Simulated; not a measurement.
# Which axis? Three views of LaHO

LaHO (space group P4/nmm, No. 129); a = 7.998 Å and c = 5.655 Å. The picture shows the structure after relaxing cell and atoms with PBEsol.

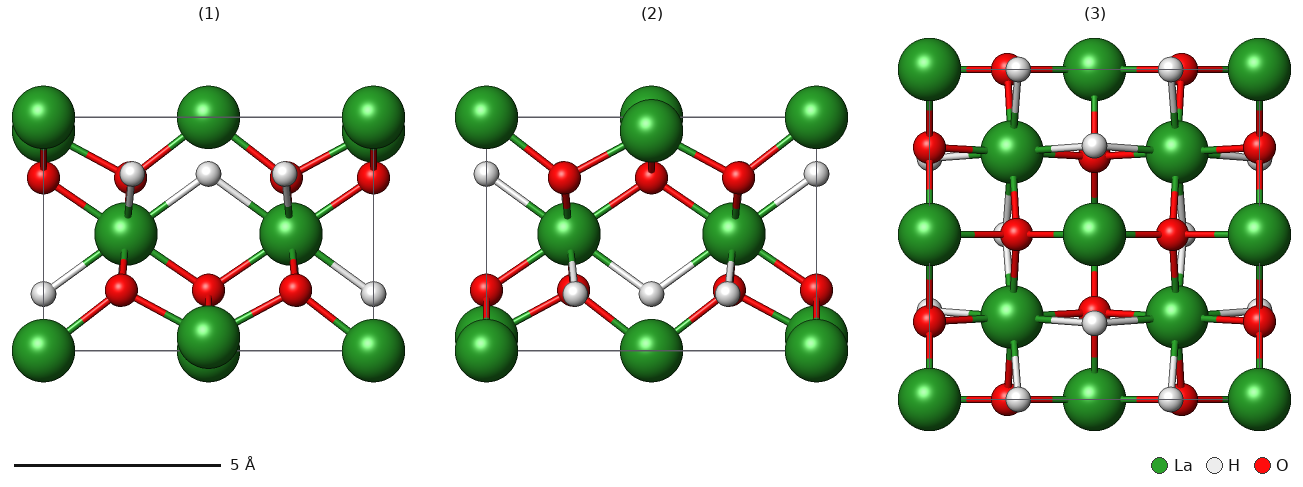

**Which panel looks down c?** Panel (3). Down c the outline of a tetragonal cell is a square, 8.00 Å on a side. The other two show rectangles of 8.00 by 5.66 Å.

Atoms that lie behind one another merge in such a view: the 42 balls drawn show at 25 places down a, 25 places down b and 37 places down c.

The structure is taken as given: this run doesn't tell whether it is the form that the compound takes at room conditions.

The run (cell relaxation, PBEsol, LaHO, 24 atoms, k-mesh 4×4×5, cutoff 420 eV) took 5.5 min on 1 thread of Arm Neoverse V2, shared host.
